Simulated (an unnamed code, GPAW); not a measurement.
# CdF2 (model structure): second-harmonic generation and kin

Aim: the second-order susceptibility of CdF2 (model structure), which has no centre of inversion. The structure is a model built here, which may or may not match a known phase. The cell is first relaxed with the unnamed code.

Calculated with GPAW 26.7.0; DFT, PBE, plane-wave PAW (GPAW data sets), scalar-relativistic, independent-particle second-harmonic generation.

**1. The starting structure**

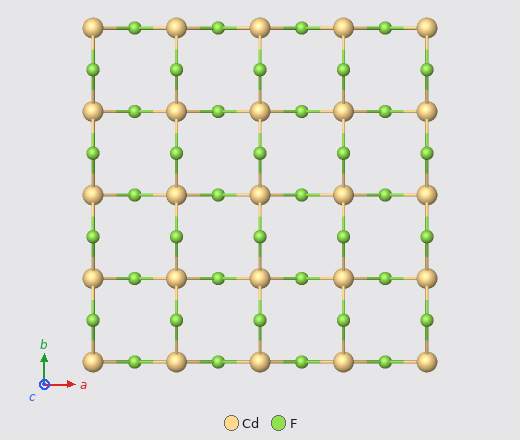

Start, viewed from above; cadmium orange, fluorine green. 4×4×1 cells are drawn. Some periodic images of atoms are drawn too.

The cell holds 3 atoms: 1 Cd and 2 F. Its edges and angles: a = 3.128 Å, b = 3.128 Å, c = 28.211 Å, α = 90.0°, β = 90.0°, γ = 90.0°. All Cl replaced by F in a single layer of CdCl2. Vacuum lies along c. The height across the vacuum is the one that the program set for its solve, not the one typed.

**2. Relaxation**

The structure was built or cut out here, so it is relaxed before any spectrum is computed.

This step: DFT, PBE, plane-wave PAW, default files, scalar-relativistic, relaxation (unnamed code).

Input file input.yaml:

```yaml
crystal:
  lattice:
    - [3.12810118, 0.0, 0.0]
    - [0.0, 3.12810118, 0.0]
    - [0.0, 0.0, 18.87485745]
  atoms:
    - { symbol: Cd, position: [0.0, 0.0, 0.5] }
    - { symbol: F, position: [0.5, 0.0, 0.44157016] }
    - { symbol: F, position: [0.0, 0.5, 0.55842984] }
  periodic: [true, true, false]
kpoints:
  mp_grid: { grid: [7, 7, 1] }
scf:
  occupations: { method: fermi_dirac, width: 0.05 }
hamiltonian:
  xc: pbe
output:
  forces: true
  stress: true
relax:
  f_tol: 0.02
  max_steps: 50
  cell: {}
```

Launch:

```
$ dft run input.yaml --threads 1 --pin off --max-ram 4096MiB --backend cpu --events-out ev --progress --plain --runs-dir out
```

Numbers of over 12 decimals in the logs are rounded to 6 here.

Output:

```text
[...]
--- Relaxed structure (13 steps of the walk, 13 accepted, 4 SCFs on fresh bases) ---
  F+E_penalty+E_count = -9871.50708530 eV   max|allowed force component| = 1.375e-3 eV/Å   (the final SCF, on the basis selected at the relaxed cell)
  cell:  # Å, volume = 420.7499 Å³
    - [3.861887, 0, 0]
    - [0, 3.861887, 0.0]
    - [0, 0.0, 28.211420]
  atoms:
    - { symbol: Cd, position: [0, 0, 0.334525] }
    - { symbol: F, position: [0.500000, 0, 0.301332] }
    - { symbol: F, position: [0, 0.500000, 0.367718] }
[key lines of the parts left out:]
SCF converged after 6 iterations
Free energy (F): -9871.507085 eV
Fermi energy:    -6.473575 eV
P = ½ c Tr σ = 0.0129 N/m
```

Run time: 75 s. Hardware: 1 thread of Arm Neoverse V2, shared host; peak memory 0.47 GiB.

With the open boundary the program solves in a cell lengthened to 28.2 Å along the normal; volumes below are of that cell.

Step by step:

```
step  energy less that of the first step (eV)  largest force component (eV/Å)  volume (Å³)
   1                                   0.0000                          4.5251       276.05
   2                                  -1.4026                          1.2588       303.74
   3                                  -1.6333                          0.3303       326.29
   4                                  -1.6527                          0.0777       342.06
   5                                  -1.6558                          0.0499       339.14
   6                                  -1.6564                          0.0001       338.69
  7*                                  -1.8131                          0.0069       338.69
   8                                  -1.8888                          0.0023       359.68
   9                                  -1.9148                          0.0601       391.03
  10                                  -1.9150                          0.0193       391.43
  11                                  -1.9149                          0.0002       391.59
 12*                                  -1.9861                          0.0001       391.59
  13                                  -1.9943                          0.0237       413.59
  14                                  -1.9924                          0.0004       417.28
 15*                                  -2.0088                          0.0003       417.28
  16                                  -2.0078                          0.0014       420.75
 17*                                  -2.0093                          0.0014       420.75
```

Relaxation steps marked * repeat the geometry before them on a plane-wave basis chosen anew for their cell, so energy and pressure can jump there.

Forces are held to the 8 operations that the run works with; a distortion that breaks them can't arise in this run.

```
cell as run  before  after   change
      a (Å)   3.128  3.862  +23.5 %
      b (Å)   3.128  3.862  +23.5 %
```

The atoms that moved most (Å, along periodic axes as changes of fractional coordinates times the final cell, across vacuum about the mean position):

```csv
atom,dx,dy,dz,length
F3,0.000,0.000,-0.166,0.166
F2,0.000,0.000,0.166,0.166
```

Final coordinates:

```
Cd F
1.0
     3.86189    0.00000    0.00000
     0.00000    3.86189    0.00000
     0.00000    0.00000   28.21142
Cd F
1 2
Direct
  0.00000 0.00000 0.33453
  0.50000 0.00000 0.30133
  0.00000 0.50000 0.36772
```

The relaxation ends with a largest force component of 0.0014 eV/Å.

**3. Ground state**

First the ground state: is it a metal or has it a gap?

This step: DFT, PBE, plane-wave PAW (GPAW data sets), scalar-relativistic, ground state (GPAW 26.7.0).

The cell differs from the one that the last finished run ended in (c 28.211 → 18.875 Å).

Input file gs.py:

```python
from ase import Atoms
from ase.dft.bandgap import bandgap
from gpaw import GPAW, PW, FermiDirac

atoms = Atoms(['Cd', 'F', 'F'],
              cell=[[3.861886697500, 0.000000000000, 0.000000000000],
                    [0.000000000000, 3.861886697500, 0.000000000000],
                    [0.000000000000, 0.000000000000, 18.874857450000]],
              scaled_positions=[[1.000000000000, 1.000000000000, 0.500000000000],
                                [0.500000000000, 0.000000000000, 0.450388016400],
                                [0.000000000000, 0.500000000000, 0.549611983600]],
              pbc=[True, True, False])
atoms.calc = GPAW(mode=PW(400), xc='PBE', kpts={'size': (6, 6, 1), 'gamma': True},
                  occupations=FermiDirac(0.05), maxiter=150, txt='gs.txt')
print('energy (eV)', atoms.get_potential_energy())
print('Fermi level (eV)', atoms.calc.get_fermi_level())
print('valence electrons', atoms.calc.get_number_of_electrons())
print('gap (eV)', bandgap(atoms.calc, output=None)[0])
print('direct gap (eV)', bandgap(atoms.calc, direct=True, output=None)[0])
atoms.calc.write('gs.gpw')
```

Launch:

```
$ OMP_NUM_THREADS=1 python gs.py
```

Output:

```text
__  _  _
 | _ |_)|_||  |
 |__||  | ||/\| - 26.7.0

Versions:
  Python: 3.12.14
  ASE:    3.29.0
  Numpy:  2.5.5
  Scipy:  1.18.1
  Libxc:  7.0.0

Input parameters:
  mode=PW(ecut=400.0),
  kpts=MonkhorstPack(size=(6, 6, 1), gamma=True),
  maxiter=150,
  occupations=Occupations(name='fermi-dirac', width=0.05, fixmagmom=False),
  xc=XC(name='PBE')

Diagonalizing LCAO Hamiltonian
Converting LCAO to pw mode
   .--------.
[...]
|         15 |         1.190 |     0.000 |
|         16 |         1.817 |     0.000 |

Gap: 3.766 eV
Transition (v -> c):
  (s=0, k=2, n=12, [0.17, 0.17, 0.00]) -> (s=0, k=0, n=13, [0.00, 0.00, 0.00])
Direct/indirect transitions are different
Direct gap: 3.903 eV
Transition at: (s=0, k=0, n=12, [0.00, 0.00, 0.00])
vacuum-level: 1.447  # V

--- standard output ---
energy (eV) -8.072911
Fermi level (eV) -5.724885
valence electrons 26.0
gap (eV) 3.766208
direct gap (eV) 3.902758
[key lines of the parts left out:]
Converged in 9 steps
Free energy:      -8.072911
dipole moment: (0.858693, 0.858693, -0.000041)  # |e|*Ang
```

Numbers from this step:

| Item | Value |
| --- | --- |
| energy | -8.073 eV |
| Fermi energy | -5.725 eV |
| gap on the k-mesh | 3.766 eV |
| direct gap on the mesh | 3.903 eV |
| electrons | 26 |

There is a gap, 3.77 eV on this mesh (points off the mesh can give less).

**4. Momentum matrix elements**

First the matrix elements, on the mesh without point-group folding.

This step: DFT, PBE, plane-wave PAW (GPAW data sets), scalar-relativistic, bands at fixed density, momentum matrix elements (GPAW 26.7.0).

Input file nlo.py:

```python
from ase.dft.bandgap import bandgap
from gpaw import GPAW, FermiDirac
from gpaw.nlopt.matrixel import make_nlodata

calc = GPAW('gs.gpw').fixed_density(kpts={'size': (14, 14, 1), 'gamma': True}, nbands=32, convergence={'bands': 26},
                                    occupations=FermiDirac(0.001), symmetry={'point_group': False, 'time_reversal': True}, txt='nlo.txt')
print('gap (eV)', bandgap(calc, output=None)[0])
print('direct gap (eV)', bandgap(calc, direct=True, output=None)[0])
print('top band over the Fermi level (eV)', min(calc.get_eigenvalues(kpt=k)[25] for k in range(len(calc.get_ibz_k_points()))) - calc.get_fermi_level())
calc.write('nlo.gpw', mode='all')
make_nlodata('nlo.gpw', ni=1, nf=26).write('mml.npz')
```

Launch:

```
$ OMP_NUM_THREADS=1 python nlo.py
```

Output:

```text
Diagonalizing LCAO Hamiltonian
Converting LCAO to pw mode
convergence criteria:
- Maximum integral of absolute [eigenst]ate change: 4e-08 eV^2 / valence electron
maximum number of iterations: 150

SCF iterations
|iter     |      energy | eigst |  dens |
|iter:   1||             | +2.70 |       |
|iter:   2||             | +1.30 |       |
|iter:   3||             | -0.00 |       |
[...]
|iter:   7||             | -5.74 |       |
|iter:   8||             | -6.89 |       |
|iter:   9||             | -7.46c|       |
SCF steps: 9
  __  _  _
 | _ |_)|_||  |
[...]
Versions:
  Python: 3.12.14
  ASE:    3.29.0
  Numpy:  2.5.5
  Scipy:  1.18.1
  Libxc:  7.0.0

Input parameters:
  mode=PW(ecut=400.0),
  convergence={'bands': 26},
  gpts=array([18, 18, 90]),
  kpts=MonkhorstPack(size=(14, 14, 1), gamma=True),
  maxiter=150,
  nbands=32,
  occupations=Occupations(name='fermi-dirac', width=0.001, fixmagmom=False),
  parallel={},
  symmetry=Symmetry(point_group=False),
  xc=XC(name='PBE')

--- standard output ---
gap (eV) 3.767327
direct gap (eV) 3.902758
top band over the Fermi level (eV) 11.851330
Calculating momentum matrix elements for spin channel 0.
```

**5. Second-harmonic generation**

χ(2) couples two photons to one and vanishes in a crystal with a centre of inversion.

This step: DFT, PBE, plane-wave PAW (GPAW data sets), scalar-relativistic, independent-particle second-harmonic generation (GPAW 26.7.0).

Input file shg.py:

```python
import numpy as np
from gpaw.mpi import world
from gpaw.nlopt.basic import NLOData
from gpaw.nlopt.shg import get_shg

nlodata = NLOData.load('mml.npz', comm=world)
w = np.linspace(0.05, 6, 121)
for pol in ['xxz', 'zxx']:
    x = get_shg(nlodata, freqs=w, eta=0.1, pol=pol, eshift=1.0, gauge='lg', out_name=f'shg_{pol}.npy')
    np.savetxt(f'shg_{pol}.txt', np.c_[w, x[1].real * 1e12, x[1].imag * 1e12], fmt='%.5g', header='eV, Re and Im chi(2) in pm/V')
```

Launch:

```
$ OMP_NUM_THREADS=1 python shg.py
```

Output:

```text

--- standard output ---
Calculating SHG spectrum (in 1 cores).
Calculation in the lg gauge for element xxz.

Calculating SHG spectrum (in 1 cores).
Calculation in the lg gauge for element zxx.
```

Read-outs, printed or worked out from the files:

| Quantity | Value |
| --- | --- |
| largest chi(2) component at low energy | 1.119 nm pm/V |
| largest chi(2) at a resonance | 11.97 nm pm/V |

Table of |χ(2)(−2ω;ω,ω)| by pump photon energy; values in nm pm/V:

```
pump photon energy (eV)   xxz    zxx
                   0.25  1.13  0.184
                   0.50  1.15  0.197
                   0.75  1.20  0.219
                   1.00  1.27  0.254
                   1.25  1.38  0.306
                   1.50  1.53  0.383
                   1.75  1.75  0.498
                   2.00  2.10  0.682
                   2.25  2.73  0.989
                   2.50  4.13   3.01
                   2.75  3.81   2.62
                   3.00  6.77   2.74
                   3.25  7.31   2.89
                   3.50  7.19   3.87
                   3.75  8.70   4.18
                   4.00  10.3   3.46
                   4.25  6.58   2.71
                   4.50  4.81   1.82
                   4.75  4.47   5.28
                   5.00  1.35   11.7
                   5.25  5.57   8.19
                   5.50  4.14   9.69
                   5.75  3.98   7.25
                   6.00  1.44   7.11
```

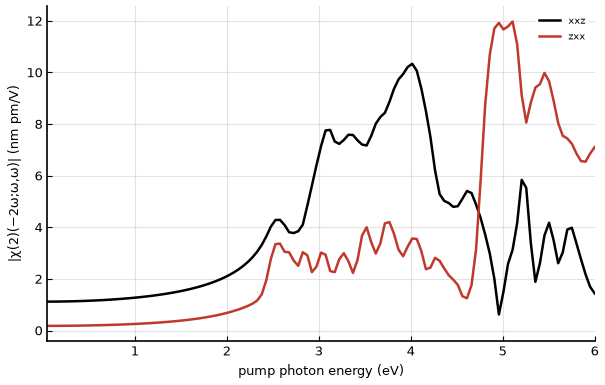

|χ(2)(−2ω;ω,ω)| against pump photon energy.

**6. Shift current**

The shift current is the intrinsic part of the bulk photovoltaic effect.

This step: DFT, PBE, plane-wave PAW (GPAW data sets), scalar-relativistic, independent-particle shift current (GPAW 26.7.0).

Input file shift.py:

```python
import numpy as np
from ase.units import Ha
from gpaw.mpi import world
from gpaw.nlopt.basic import NLOData
from gpaw.nlopt.shift import get_shift

nlodata = NLOData.load('mml.npz', comm=world)
w = np.linspace(0.0, 8, 121)
for pol in ['xxz', 'zxx']:
    x = get_shift(nlodata, freqs=w, eta=0.05, pol=pol, eshift=1.0 / Ha, Etol=0.01, out_name=f'shift_{pol}.npy')
    np.savetxt(f'shift_{pol}.txt', np.c_[w, x[1].real * 1e6], fmt='%.5g', header='eV, sigma in uA/V^2')
```

Launch:

```
$ OMP_NUM_THREADS=1 python shift.py
```

Output:

```text

--- standard output ---
Calculating shift current (in 1 cores).
Calculation for element xxz.

Calculating shift current (in 1 cores).
Calculation for element zxx.
```

This step gave:

```
largest shift conductivity in size : 2.029 nm uA/V²
```

The shift-current conductivity by photon energy; values in nm uA/V²:

```
photon energy (eV)       xxz       zxx
               0.5    1.4e-4    2.6e-5
               1.0    2.8e-4    5.6e-5
               1.5    3.9e-4    9.4e-5
               2.0    4.4e-4    1.5e-4
               2.5    3.8e-4    2.3e-4
               3.0    4.2e-5    3.7e-4
               3.5  -0.00110    6.7e-4
               4.0  -0.00528   0.00143
               4.5   -0.0340   0.00489
               5.0     -1.77     0.190
               5.5    -0.219    0.0703
               6.0    -0.233  -0.00608
               6.5     0.555   -0.0964
               7.0     0.199     0.161
               7.5     0.390     0.269
               8.0     0.393     0.316
```

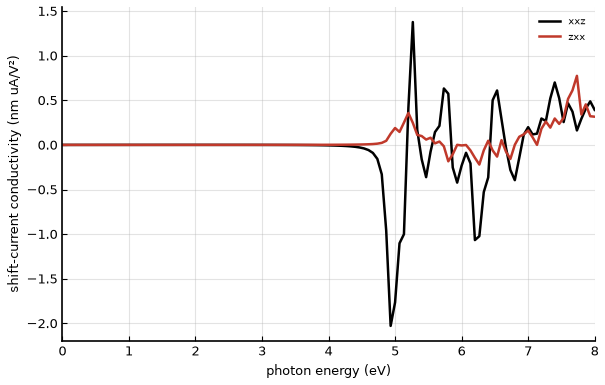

Shift-current conductivity against photon energy.

**7. Scissors in SHG of 2 eV**

A scissors shift moves all empty bands up rigidly, as a cheap stand-in for the quasiparticle correction.

This step: DFT, PBE, plane-wave PAW (GPAW data sets), scalar-relativistic, independent-particle second-harmonic generation (GPAW 26.7.0).

Input file shg.py:

```python
import numpy as np
from gpaw.mpi import world
from gpaw.nlopt.basic import NLOData
from gpaw.nlopt.shg import get_shg

nlodata = NLOData.load('mml.npz', comm=world)
w = np.linspace(0.05, 6, 121)
for pol in ['xxz', 'zxx']:
    x = get_shg(nlodata, freqs=w, eta=0.2, pol=pol, eshift=2.0, gauge='lg', out_name=f'shg_{pol}.npy')
    np.savetxt(f'shg_{pol}.txt', np.c_[w, x[1].real * 1e12, x[1].imag * 1e12], fmt='%.5g', header='eV, Re and Im chi(2) in pm/V')
```

Launch:

```
$ OMP_NUM_THREADS=1 python shg.py
```

Output:

```text

--- standard output ---
Calculating SHG spectrum (in 1 cores).
Calculation in the lg gauge for element xxz.

Calculating SHG spectrum (in 1 cores).
Calculation in the lg gauge for element zxx.
```

This step gave:

* largest chi(2) component at low energy: 0.8180 nm pm/V
* largest chi(2) at a resonance: 6.221 nm pm/V

The |χ(2)(−2ω;ω,ω)| by pump photon energy; values in nm pm/V:

```csv
pump photon energy (eV),xxz,zxx
0.5,0.837,0.131
1.0,0.898,0.161
1.5,1.02,0.222
2.0,1.25,0.342
2.5,1.73,0.611
3.0,2.93,1.70
3.5,4.44,2.02
4.0,5.33,2.49
4.5,6.14,2.48
5.0,3.84,1.78
5.5,1.57,4.53
6.0,1.43,6.22
```

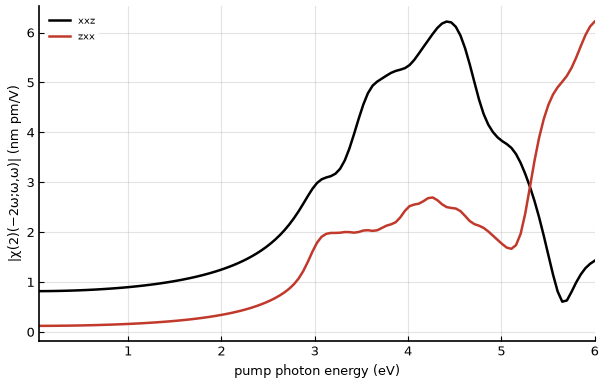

|χ(2)(−2ω;ω,ω)| against pump photon energy.

The low-energy χ(2) xxz goes from 1.12 to 0.818 nm pm/V.

**8. Results**

```yaml
largest_chi_2_component_at_low_energy_second_harmonic_generation_xxz_scissors_1_ev: 1.12 nm pm/V
largest_shift_conductivity_in_size_shift_current_scissors_1_ev: 2.03 nm uA/V²
largest_chi_2_component_at_low_energy_scissors_in_shg_of_2_ev_xxz: 0.818 nm pm/V
```

In words: χ(2) at low energy, read on the largest component that both runs hold, moves in “scissors in SHG of 2 eV” (-27 %). The largest component at low energy is 1.12 nm pm/V with a scissors shift of 1 eV; the highest resonance of the components run reaches 12 nm pm/V on the program's fine grid, a height that hangs on mesh and broadening. Heights and fine structure depend on the k-mesh and the broadening typed. These are independent-particle sums without local fields or excitons; the scissors shift is typed, and χ(2) falls as the gap grows. The scripts print values over the cell's volume; the tables give them times the cell height, 1.89 nm. Far below the gap xxz and zxx should agree (Kleinman symmetry); they don't here, so these values are doubtful.

[Machine, clock and banner lines and Python warnings are left out of the logs.]

[Logs are printed without paths, hosts, clocks, repeated set-up lines and the standing remarks that a program may print on its own settings, such as how far it seeks lower states.]

[Hosts, paths, dates, database ids (printed as entryN), source tags and the programs' standing remarks are cut or masked in the printed files.]
